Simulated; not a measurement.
# Electron bands of NbRu₃, by element

NbRu₃, cubic, space group Pm3̄m (No. 221); a = 3.880 Å. Computed with LDA (a plane-wave cutoff of 420 eV and 10 × 10 × 10 k-points). The size of the dots shows how much of each state lies on each element, as shares of the weight projected on atoms.

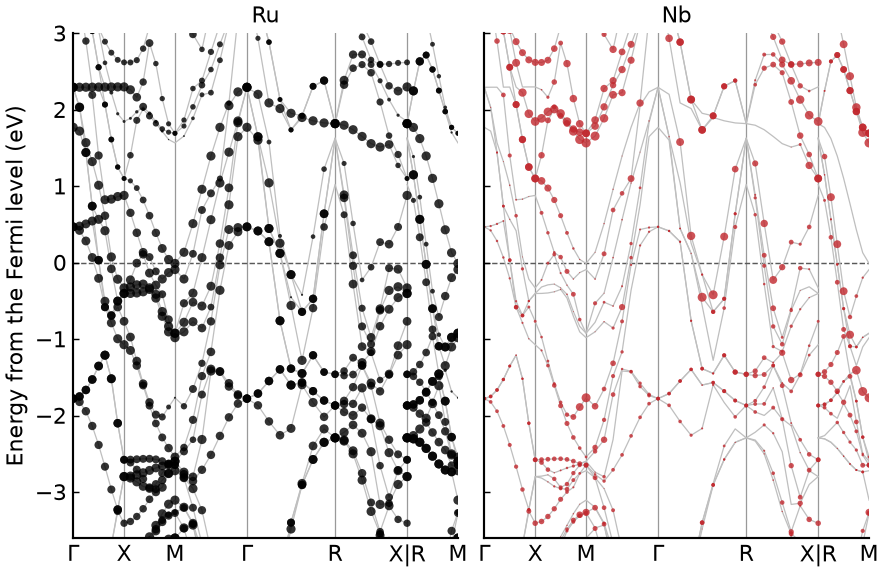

Within 0.3 eV of the Fermi level the states on these lines have 89 % of their weight on Ru and 11 % on Nb. Spin–orbit coupling isn't included.

Measured cost: 6.1 s on 4 threads of Arm Neoverse V1, shared host (SCF, states at listed k-points, bands and DOS, LDA, NbRu3, 4 atoms, k-mesh 10×10×10, cutoff 420 eV, dense mesh 12×12×12).
